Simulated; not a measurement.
# Geometry relaxation, with input and output: TaN

The run: geometry relaxation of TaN (P6/mmm, 12 atoms in the cell). Method and program: DFT r2SCAN, scalar-relativistic, plane waves, PAW, no spin polarisation.

The structure derives from an entry of the Crystallography Open Database. It belongs to a series of runs on one base structure; here: 0 of 6 Ta sites taken by V, cell and atoms relaxed. Figures and captions count atoms from 1; the log counts them from 0 in places.

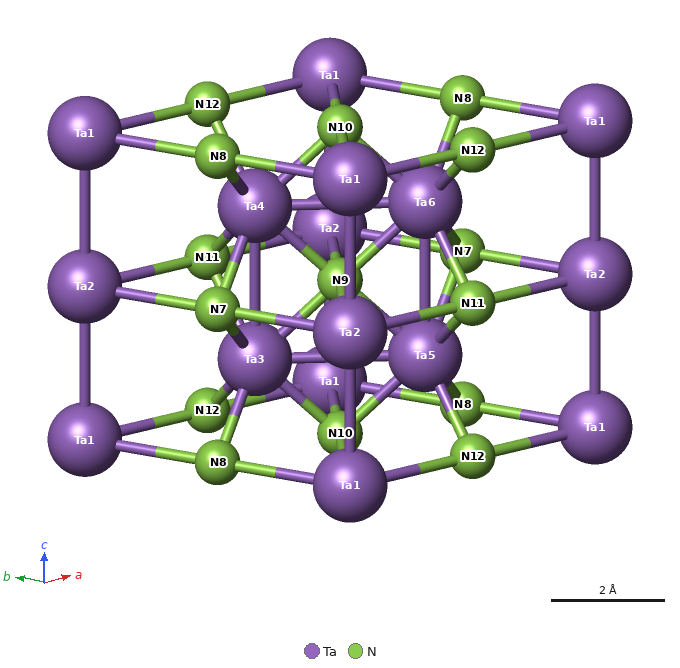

*The structure as given in the input (ball-and-stick view of the cell of the calculation, seen at an oblique angle; atoms are numbered from 1 in the order of the input). An atom can appear more than once, as a periodic image.*

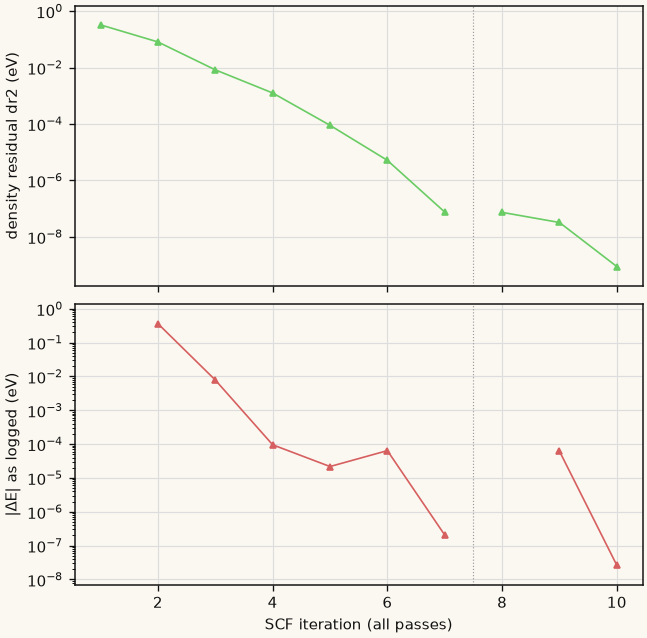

*Convergence of the self-consistent field: density residual dr2 and size of the energy change against the SCF iteration. The dotted lines part the SCF passes of the relaxation: geometry steps, rejected trials and re-solves on a re-selected basis.*

The passes take 7 and 3 iterations.

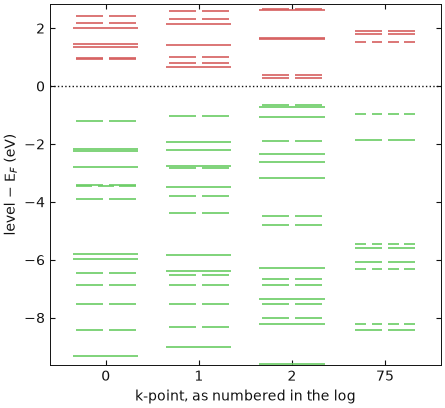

*Kohn–Sham levels near the Fermi level (dotted) at the few k-points that the log prints; levels within 0.02 eV of each other stand side by side.*

The system is metallic on the full mesh.

The input and output of the run follow.

### Input
```yaml
crystal:
  lattice:
    - [2.6196421272, -4.537353262, 0.0]
    - [-5.2392842545, 0.0, 0.0]
    - [0.0, 0.0, -5.8095541589]
  atoms:
    - { symbol: Ta, position: [1.0, 1.0, 0.0] }
    - { symbol: Ta, position: [1.0, 1.0, 0.5] }
    - { symbol: Ta, position: [0.3333333333, 0.6666666667, 0.25] }
    - { symbol: Ta, position: [0.3333333333, 0.6666666667, 0.75] }
    - { symbol: Ta, position: [0.6666666667, 0.3333333333, 0.25] }
    - { symbol: Ta, position: [0.6666666667, 0.3333333333, 0.75] }
    - { symbol: "N", position: [0.0, 0.5, 0.5] }
    - { symbol: "N", position: [0.0, 0.5, 1.0] }
    - { symbol: "N", position: [0.5, 0.5, 0.5] }
    - { symbol: "N", position: [0.5, 0.5, 1.0] }
    - { symbol: "N", position: [0.5, 1.0, 0.5] }
    - { symbol: "N", position: [0.5, 1.0, 1.0] }
basis:
  ecutwfc: 500
kpoints:
  mp_grid: { grid: [12, 12, 6] }
hamiltonian:
  xc: r2scan
scf:
  occupations: { method: gaussian, width: 0.1 }
output:
  forces: true
  stress: true
  eigenvalues: true
relax:
  adjacent_minimum: "off"
  f_tol: 0.015
  max_steps: 60
  cell: { stress_tol: 0.15 }
```

Launched with:
```bash
dft run input.yaml --threads 2 --pin off --max-ram 5120MiB --backend cpu --events-out ev --progress --plain --runs-dir out
```

### The program's output
```
Engine: dft, x86_64-unknown-linux-gnu
Pseudopotentials: kind: paw
Pseudopotential: Ta, paw, valence charge 13, recommended cutoff 500 eV (meta_gga), Ta.paw
Pseudopotential: N, paw, valence charge 5, recommended cutoff 500 eV (meta_gga), N.paw
Functional definition: r2SCAN
  parameter k0 = 0.174
  parameter k1 = 0.065
  parameter a1 = 4.9479
  exchange = r2scan_x(k0 = k0, k1 = k1, a1 = a1)
  correlation = r2scan_c
Crystal: 12 atoms, lattice volume = 138.108 Å³
Basis set: ecut = 500 eV, 3537 PW (Γ), exchange–correlation on 160×160×180 points (64 copies of the dense FFT grid, shifted against one another)
Bands: 66, of which v1, the nominal top of the filled ones, is band 54 counted from 1 (53 counted from 0)
Symmetry: 48 space group operations
Space group: P6/mmm (ITA 191), of the structure as read, at distance tolerance 5.2e-5 Å
k-points: 76 of 864
Non-local potential: Ta, projectors of the file, l = 0: 3, l = 1: 2, l = 2: 2, l = 3: 1
Non-local potential: N, projectors of the file, l = 0: 2, l = 1: 2, l = 2: 1
PAW form: soft (Blöchl's): semilocal exchange-correlation on the pseudo side does not see the compensation charge
PAW frozen core: Ta, regenerated for the run's functional (the file was generated under x = pbe(κ = 0.804, μ = 0.2195149727645171), c = pbe(β = 0.06672455060314922))
PAW frozen core: N, regenerated for the run's functional (the file was generated under x = pbe(κ = 0.804, μ = 0.2195149727645171), c = pbe(β = 0.06672455060314922))
PAW one-centre angular grid: Ta, 590 points (default); XC on 160 Gauss nodes
PAW one-centre angular grid: N, 302 points (default); XC on 160 Gauss nodes
Initial density: superposition of atomic densities (neutral atoms: chi_scale 0, normalization atom), corrected by the library's trained network
Initial wavefunctions: pseudopotential atomic-orbital guess
Functional: x = r2scan, c = r2scan; τ floored in thin density (d = 2e-4 eV/Å³)
SCF iter   1: F=—  HF=-61984.983356 eV  |F-HF|=—  |Δ(HF+E_count)|=         —  Δρ=1.35e-2  dr2=3.25e-1  dr2_τ=9.19e-1  ethr=1.77e-3  ⟨swp⟩=6.1  Hψ=19754  notcnv=0
preconditioner: auto → Kerker (q_TF=auto, 2.619 Å⁻¹)  [metal: Δε(μ)=0.039 eV  Ē_g=9.828 eV  σ=0.100 eV  W_gap=0.21  n_scr=40 (ndim 8)  ℏωp=24.5 eV  f_vac=0.000  D(μ)=1.40/eV (n_scr^D=2)]
SCF iter   2: F=—  HF=-61985.346526 eV  |F-HF|=—  |Δ(HF+E_count)|=   3.63e-1  Δρ=8.04e-3  dr2=8.06e-2  dr2_τ=6.60e-3  ethr=3.01e-4  ⟨swp⟩=2.0  Hψ=8645  notcnv=0  defer=413
SCF iter   3: F=—  HF=-61985.354363 eV  |F-HF|=—  |Δ(HF+E_count)|=   7.84e-3  Δρ=2.35e-3  dr2=8.28e-3  dr2_τ=1.35e-3  ethr=7.46e-5  ⟨swp⟩=2.0  Hψ=6711  notcnv=0  defer=413
SCF iter   4: F=—  HF=-61985.354268 eV  |F-HF|=—  |Δ(HF+E_count)|=   9.54e-5  Δρ=9.54e-4  dr2=1.25e-3  dr2_τ=3.40e-4  ethr=7.67e-6  ⟨swp⟩=2.0  Hψ=6873  notcnv=0  defer=413
SCF iter   5: F=—  HF=-61985.354290 eV  |F-HF|=—  |Δ(HF+E_count)|=   2.17e-5  Δρ=2.51e-4  dr2=8.94e-5  dr2_τ=3.75e-6  ethr=1.16e-6  ⟨swp⟩=2.0  Hψ=6873  notcnv=0  defer=413
SCF iter   6: F=—  HF=-61985.354354 eV  |F-HF|=—  |Δ(HF+E_count)|=   6.41e-5  Δρ=5.33e-5  dr2=5.11e-6  dr2_τ=4.03e-7  ethr=8.28e-8  ⟨swp⟩=2.0  Hψ=7717  notcnv=0  defer=425
SCF iter   7: F=-61985.354354 eV  HF=-61985.354354 eV  |F-HF|=3.71e-8  |Δ(HF+E_count)|=   2.05e-7  Δρ=8.98e-6  dr2=7.49e-8  dr2_τ=9.61e-9  ethr=9.26e-11  ⟨swp⟩=11.1  Hψ=26528  notcnv=0
SCF 1 converged in 7 iterations: F = -61985.354354 eV  dr2 = 7.49e-8
  greatest PAW one-centre occupation: 0.998 electrons in one spin orbital (limit 2), on the Ta atom at site 5 (counted from 0), in its partial waves of l = 0
relax step   1: F+E_penalty+E_count = -61985.35435409 eV  Δ(F+E_penalty+E_count) = +0.000e0 eV  max|allowed force component| = 5.040e-17 eV/Å  Δτ_max = 0.0000 Å  P = +0.021 GPa  Ω = 138.108 Å³  (7 SCF iters, dr2 threshold 1.00e-7 eV, accepted)
Initial density: handed on by an earlier stage of this run
Initial wavefunctions: pseudopotential atomic-orbital guess (no wavefunctions were taken with the density)
iter 1 solved again at ethr=6.53e-8 eV; its pass at ethr=3.10e-3 eV (dr2=7.06e-5 eV) is discarded
SCF iter   1: F=—  HF=-61985.354292 eV  |F-HF|=—  |Δ(HF+E_count)|=         —  Δρ=9.01e-6  dr2=7.32e-8  dr2_τ=9.35e-9  ethr=6.53e-8  ⟨swp⟩=4.2  Hψ=35222  notcnv=0
preconditioner: auto → Kerker (q_TF=auto, 2.619 Å⁻¹)  [metal: Δε(μ)=0.052 eV  Ē_g=9.748 eV  σ=0.100 eV  W_gap=0.28  n_scr=40 (ndim 8)  ℏωp=24.5 eV  f_vac=0.000  D(μ)=1.31/eV (n_scr^D=2)]
SCF iter   2: F=—  HF=-61985.354354 eV  |F-HF|=—  |Δ(HF+E_count)|=   6.16e-5  Δρ=5.92e-6  dr2=3.20e-8  dr2_τ=1.75e-9  ethr=6.78e-11  ⟨swp⟩=2.5  Hψ=9155  notcnv=0
SCF iter   3: F=-61985.354354 eV  HF=-61985.354354 eV  |F-HF|=9.46e-11  |Δ(HF+E_count)|=   2.61e-8  Δρ=7.80e-7  dr2=8.77e-10  dr2_τ=1.83e-10  ethr=1.00e-12  ⟨swp⟩=6.9  Hψ=23616  notcnv=0
SCF 2 converged in 3 iterations: F = -61985.354354 eV  dr2 = 8.77e-10
relax step   2: F+E_penalty+E_count = -61985.35435411 eV  Δ(F+E_penalty+E_count) = -1.916e-8 eV  max|allowed force component| = 7.170e-17 eV/Å  Δτ_max = 0.0000 Å  P = +0.021 GPa  Ω = 138.108 Å³  stress off target by 3.64e-2 GPa  SCF on the basis re-selected at this cell (its energy is not comparable with the rows above)  (3 SCF iters)
basis re-selected at this cell: Δ(F+E_penalty+E_count) = -1.916e-8 eV, ΔP = +0.000 GPa vs the last step (what re-selecting the basis moved, of the pressure what is left beyond the Pulay correction that the steps carried, after the strain that the cell walked since its last selection, with what the two solves' SCF thresholds leave and, on support functions, any second-order correction that the steps lacked; it is no measure of the basis error at this ecutwfc). This SCF's stress stands 3.64e-2 GPa from its target on what of the cell is left free (relax.cell.stress_tol is 1.50e-1 GPa) and its largest allowed force component is 7.17e-17 eV/Å (relax.f_tol is 1.50e-2 eV/Å): within both
SCF converged after 3 iterations
Free energy (F): -61985.354354 eV
Harris-Foulkes:  -61985.354354 eV  (|F-HF|=9.46e-11)
Internal energy: -61985.347814 eV  (E = F + TS)
E sigma→0 (E₀):  -61985.351084 eV
Entropy (-TS):   -0.006540 eV (-0.545 meV/atom)
Fermi energy:    19.307221 eV
--- Per-component energies (eV) ---
  E_band       = -566.613185
  E_kinetic    = 3002.306590
  E_local      = -4218.608143  (includes V_loc(G=0)·N_el)
  E_nonlocal   = 357.656047
  E_hartree    = 1442.124946
  E_xc         = -1590.379941
  E_vxc        = -1845.660176  (∫ρ·V_xc dr)
  E_paw        = -51311.927176  (= ΣΔE_a)
  E_vpaw       = -841.783026  (= ΣTr[D̂ρ^β])
  E_aug_tail   = 0.000704  (compensation charges beyond the density's cutoff)
  E_vtau       = 95.224779  (kinetic-family band-sum trace: ∫τ·v_τ [+ j·A + Jᵃ·Aᵃ] dr)
  E_ewald      = -9661.805772
  E_core_change = -4.715069  (= ΣΔE_core)
  E_smearing   = -0.006540  (= −TS)
  E_closure    = 0.000000  (closes the sum)
  Σ components = -61985.354354   (vs F -61985.354354, Δ=0.00e0)
--- Forces (eV/Å), atoms counted from 1 ---
  atom   1  Ta     0.00000000     0.00000000     0.00000000
  atom   2  Ta     0.00000000     0.00000000    -0.00000000
  atom   3  Ta     0.00000000    -0.00000000     0.00000000
  atom   4  Ta     0.00000000    -0.00000000     0.00000000
  atom   5  Ta    -0.00000000     0.00000000     0.00000000
  atom   6  Ta    -0.00000000    -0.00000000     0.00000000
  atom   7  N      0.00000000     0.00000000    -0.00000000
  atom   8  N     -0.00000000     0.00000000    -0.00000000
  atom   9  N      0.00000000     0.00000000    -0.00000000
  atom  10  N      0.00000000    -0.00000000    -0.00000000
  atom  11  N      0.00000000    -0.00000000    -0.00000000
  atom  12  N     -0.00000000    -0.00000000    -0.00000000
  max |Σ_I F_I| component: 2.20e-17 eV/Å
--- Stress (GPa, compression-positive) ---
        0.013521       0.000000       0.000000
        0.000000       0.013521       0.000000
        0.000000       0.000000       0.036397
  P = ⅓ Tr σ = 0.0211 GPa (0.211 kbar)
--- Band table (eV; the first three rows and the last of 76) ---
  k-point 0: bands = ["-52.0629", "-52.0186", "-52.0130", "-51.9701", "-51.5957", "-51.5529", "-18.6045", "-18.3780", "-18.2828", "-18.2828", "-18.1146", "-18.1146", "-17.8961", "-17.8961", "-17.7238", "-17.7238", "-17.6627", "-17.5321", "-17.5246", "-17.5246", "-17.5041", "-17.5041", "-17.3803", "-16.6791", "-0.1411", "1.9400", "1.9400", "2.5772", "2.9534", "2.9534", "8.7340", "9.9758", "10.8711", "10.8711", "11.7731", "11.7731", "12.4268", "12.4268", "12.8577", "12.8577", "13.3205", "13.5114", "15.3986", "15.3986", "15.8594", "15.8594", "15.8595", "15.8914", "15.8914", "16.5261", "17.0480", "17.1359", "18.1106", "18.1106", "20.2503", "20.2503", "20.2722", "20.2722", "20.6446", "20.7499", "21.3216", "21.5020", "21.5020", "21.7433", "21.7433", "22.2668"]
  k-point 1: bands = ["-52.0596", "-52.0164", "-52.0154", "-51.9734", "-51.5929", "-51.5558", "-18.5458", "-18.3246", "-18.2717", "-18.2717", "-18.1261", "-18.1261", "-17.8857", "-17.8857", "-17.7371", "-17.7371", "-17.7307", "-17.5923", "-17.5223", "-17.5223", "-17.5040", "-17.5040", "-17.3354", "-16.7284", "0.0151", "2.0068", "2.0068", "2.3477", "2.8848", "2.8848", "8.9905", "10.2846", "10.9860", "10.9860", "11.7856", "11.7856", "12.4292", "12.4292", "12.7913", "12.7913", "12.9339", "13.4622", "14.9349", "14.9349", "15.5075", "15.5075", "15.8062", "16.4728", "16.4728", "16.5636", "17.0913", "17.3756", "18.2666", "18.2666", "19.9582", "20.1122", "20.1122", "20.3144", "20.3144", "20.7252", "21.4415", "21.6378", "21.6378", "21.8993", "21.8993", "22.1998"]
  k-point 2: bands = ["-52.0505", "-52.0255", "-52.0065", "-51.9823", "-51.5850", "-51.5636", "-18.3825", "-18.2414", "-18.2414", "-18.1764", "-18.1574", "-18.1574", "-17.9125", "-17.8566", "-17.8566", "-17.7714", "-17.7714", "-17.7539", "-17.5164", "-17.5164", "-17.5052", "-17.5052", "-17.2114", "-16.8612", "0.4522", "1.7765", "2.1903", "2.1903", "2.6976", "2.6976", "9.7164", "11.0821", "11.2839", "11.2839", "11.7729", "11.7729", "11.9624", "12.4505", "12.4505", "12.6478", "12.6478", "13.0160", "14.5066", "14.5066", "14.8218", "14.8218", "16.1492", "16.6682", "16.9724", "17.3987", "17.3987", "18.2366", "18.5687", "18.6657", "18.6657", "19.5764", "19.5764", "19.7019", "19.7019", "20.9242", "20.9573", "21.9196", "21.9855", "21.9855", "22.3064", "22.3064"]
  k-point 75: bands = ["-52.0162", "-52.0162", "-52.0162", "-52.0162", "-51.5745", "-51.5745", "-18.2443", "-18.2443", "-18.0877", "-18.0877", "-18.0877", "-18.0877", "-17.9939", "-17.9939", "-17.9939", "-17.9939", "-17.7413", "-17.7413", "-17.5160", "-17.5160", "-17.5160", "-17.5160", "-17.0334", "-17.0334", "1.8544", "1.8544", "1.8544", "1.8544", "2.4135", "2.4135", "10.8669", "10.8669", "11.0832", "11.0832", "11.0832", "11.0832", "12.9868", "12.9868", "12.9868", "12.9868", "13.2298", "13.2298", "13.7045", "13.7045", "13.8589", "13.8589", "13.8589", "13.8589", "17.4466", "17.4466", "18.3383", "18.3383", "18.3383", "18.3383", "20.8144", "20.8144", "20.8144", "20.8144", "21.1149", "21.1149", "21.2183", "21.2183", "22.2333", "22.2333", "22.2333", "22.2333"]
--- Relaxed structure (1 steps of the walk, 1 accepted, 1 SCFs on fresh bases) ---
  F+E_penalty+E_count = -61985.35435411 eV   max|allowed force component| = 7.170e-17 eV/Å   (the final SCF, on the basis selected at the relaxed cell)
  cell:  # Å, volume = 138.1075 Å³
    - [2.6196421272120634, -4.537353262036841, 0.0]
    - [-5.239284254474127, 2.8867564089424188e-11, 0.0]
    - [0.0, 0.0, -5.8095541589]
  atoms:
    - { symbol: Ta, position: [1.0, 1.0, 0.0] }
    - { symbol: Ta, position: [1.0, 1.0, 0.49999999999999994] }
    - { symbol: Ta, position: [0.3333333333333333, 0.6666666666666667, 0.24999999999999997] }
    - { symbol: Ta, position: [0.3333333333333333, 0.6666666666666667, 0.7499999999999999] }
    - { symbol: Ta, position: [0.6666666666666667, 0.3333333333333333, 0.24999999999999997] }
    - { symbol: Ta, position: [0.6666666666666667, 0.3333333333333333, 0.7499999999999999] }
    - { symbol: N, position: [-4.0389678347315804e-28, 0.5000000000000001, 0.49999999999999994] }
    - { symbol: N, position: [-4.0389678347315804e-28, 0.5000000000000001, 0.9999999999999999] }
    - { symbol: N, position: [0.5, 0.5, 0.49999999999999994] }
    - { symbol: N, position: [0.5, 0.5, 0.9999999999999999] }
    - { symbol: N, position: [0.49999999999999994, 1.0, 0.49999999999999994] }
    - { symbol: N, position: [0.49999999999999994, 1.0, 0.9999999999999999] }
```

### Trajectory as extended XYZ (Å, eV, eV/Å), 2 frames, from step=1 to step=2
```
12
Lattice="2.6196 -4.5374 0.0000 -5.2393 0.0000 0.0000 0.0000 0.0000 -5.8096" Properties=species:S:1:pos:R:3:forces:R:3 step=1 energy=-61985.35435 pressure_GPa=0.02
Ta   -2.6196   -4.5374    0.0000    0.0000   0.0000   0.0000
Ta   -2.6196   -4.5374   -2.9048    0.0000   0.0000   0.0000
Ta   -2.6196   -1.5125   -1.4524    0.0000   0.0000   0.0000
Ta   -2.6196   -1.5125   -4.3572    0.0000   0.0000   0.0000
Ta    0.0000   -3.0249   -1.4524    0.0000   0.0000   0.0000
Ta    0.0000   -3.0249   -4.3572    0.0000   0.0000   0.0000
N    -2.6196    0.0000   -2.9048    0.0000   0.0000   0.0000
N    -2.6196    0.0000   -5.8096    0.0000   0.0000   0.0000
N    -1.3098   -2.2687   -2.9048    0.0000   0.0000   0.0000
N    -1.3098   -2.2687   -5.8096    0.0000   0.0000   0.0000
N    -3.9295   -2.2687   -2.9048    0.0000   0.0000   0.0000
N    -3.9295   -2.2687   -5.8096    0.0000   0.0000   0.0000
12
Lattice="2.6196 -4.5374 0.0000 -5.2393 0.0000 0.0000 0.0000 0.0000 -5.8096" Properties=species:S:1:pos:R:3:forces:R:3 step=2 energy=-61985.35435 pressure_GPa=0.02
Ta   -2.6196   -4.5374    0.0000    0.0000   0.0000   0.0000
Ta   -2.6196   -4.5374   -2.9048    0.0000   0.0000   0.0000
Ta   -2.6196   -1.5125   -1.4524    0.0000   0.0000   0.0000
Ta   -2.6196   -1.5125   -4.3572    0.0000   0.0000   0.0000
Ta    0.0000   -3.0249   -1.4524    0.0000   0.0000   0.0000
Ta    0.0000   -3.0249   -4.3572    0.0000   0.0000   0.0000
N    -2.6196    0.0000   -2.9048    0.0000   0.0000   0.0000
N    -2.6196    0.0000   -5.8096    0.0000   0.0000   0.0000
N    -1.3098   -2.2687   -2.9048    0.0000   0.0000   0.0000
N    -1.3098   -2.2687   -5.8096    0.0000   0.0000   0.0000
N    -3.9295   -2.2687   -2.9048    0.0000   0.0000   0.0000
N    -3.9295   -2.2687   -5.8096    0.0000   0.0000   0.0000
```

### Results in brief

| quantity | value |
| --- | --- |
| outcome | converged |
| space group (tolerance 0.01 Å) | P6/mmm (191) |
| electrons treated | 108 |
| free energy | −61985.3544 eV |
| Fermi energy | 19.307 eV |
| gap on the k-point mesh | none (metallic) |
| pressure | 0.02 GPa |
| final volume | 138.11 Å³ |
| largest force (length of the vector) at the end | under 0.001 eV/Å |
| final cell | a = 5.239 Å, b = 5.239 Å, c = 5.810 Å, α = 90.00°, β = 90.00°, γ = 120.00° |
| hardware | 2 threads of Intel Xeon @ 2.70GHz, 189 GiB of memory available, shared host |
| wall time | 1.8 min (CPU time 3.4 min) |
| peak memory | 1.1 GiB |

### Remarks

Spin–orbit coupling is left out, which matters for Ta.
